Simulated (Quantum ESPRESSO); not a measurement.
## BaZrO3: pressure against volume, fitted and tested on a withheld row

System: BaZrO3, 1 Ba, 1 Zr and 3 O in the cell, space group Pm-3m. From the study “BaZrO3 (Pm-3m): how pressure shifts the optical phonon”.

Method: DFT LDA, scalar-relativistic, plane waves, PseudoDojo norm-conserving pseudopotentials (Quantum ESPRESSO 7.5). Settings shared by all rows: cutoff 92 Ry, 6×6×6 k-mesh, fixed occupations, SCF threshold 1.00e-12 Ry.

Each row is one run; the cell is scaled evenly and the fractional positions agree within 0.0002.

Computed values, one withheld (times on 4 MPI ranks of AMD EPYC 9B45 (Zen 5), shared host):

```
volume (Å³/atom)  pressure (GPa)   time
          13.434           12.40  9.7 s
          13.862            5.70  9.7 s
          14.291            0.00  9.8 s
           14.72               ?  9.2 s
          15.149           -8.96  9.6 s
```

Fit the rows given and predict the pressure at volume = 14.72 Å³/atom.

**Law.** The bulk modulus is B = −dP/d ln V, and it changes with volume, so the pressure is fitted as a parabola in u = ln(V/14.291). In symbols, P = c0 + c1 u + c2 u², with pressure in GPa.

**Fit.** Least squares on 4 rows gives c0 = -0.017122, c1 = -176.299 and c2 = 393.936.

| volume (Å³/atom) | u | computed | fit | computed − fit |
| --- | --- | --- | --- | --- |
| 13.434 | -0.061841 | 12.40 | 12.392 | 0.008 |
| 13.862 | -0.030479 | 5.70 | 5.722 | -0.022 |
| 14.291 | 0 | 0.00 | -0.017 | 0.017 |
| 15.149 | 0.058305 | -8.96 | -8.957 | -0.003 |

At V = 14.291, where u = 0, the slope gives B = −dP/d ln V = 176 GPa. The fit crosses zero pressure at u = -9.7e-5, V = 14.29 Å³/atom.

**Prediction.** At volume = 14.72 Å³/atom, u = 0.029577, so the law predicts -4.887 GPa. The computed value is -4.84 GPa, 0.047 above the prediction (1.0 % of it). The row lies between fitted rows, so this is an interpolation.

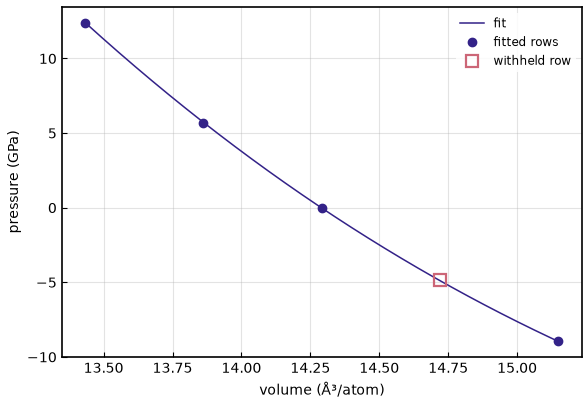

The rows, the fitted law and the withheld row.

[Host names and launcher messages were left out of these logs when they were recorded.]

[Logs are printed without paths, hosts, clocks, repeated set-up lines and the standing remarks that a program may print on its own settings, such as how far it seeks lower states.]

[Hosts, paths, dates, database ids (printed as entryN), source tags and the programs' standing remarks are cut or masked in the printed files.]
